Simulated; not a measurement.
# FeNi₃: which moments are parallel?

FeNi₃, cubic, space group Fm3̄m (No. 225). Collinear spins, PBE. Red arrows stand for moments up, blue ones for moments down; the arrows' direction in space is only a way to draw them. Other atoms are drawn small. Thin lines mark a cell that repeats in the calculation.

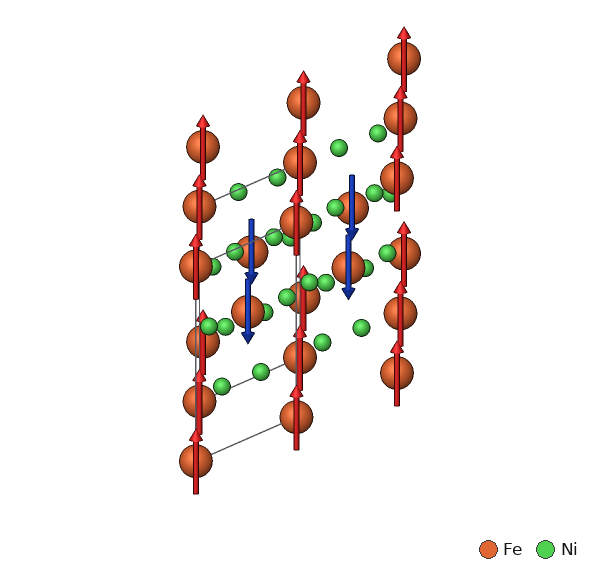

The Fe atoms carry 2.73 μB each, as the program attributes them to the atoms. Weaker moments, up to 0.20 μB on Ni, have no arrow. Counted once each, as many moments point up as down, so the order is antiferromagnetic; the picture shows some atoms more than once. Seen from any one Fe atom, of the 12 Fe at 3.95 Å, 6 are parallel and 6 antiparallel; all six Fe at 5.58 Å are antiparallel; of the 24 Fe at 6.83 Å, 12 are parallel and 12 antiparallel. One run doesn't tell whether another order has a lower energy.

Cost of the run (SCF, PBE, spin-polarised, FeNi3, 8 atoms, k-mesh 14×14×7, cutoff 420 eV): 2.2 min of wall time on 2 threads of Arm Neoverse V1, shared host.
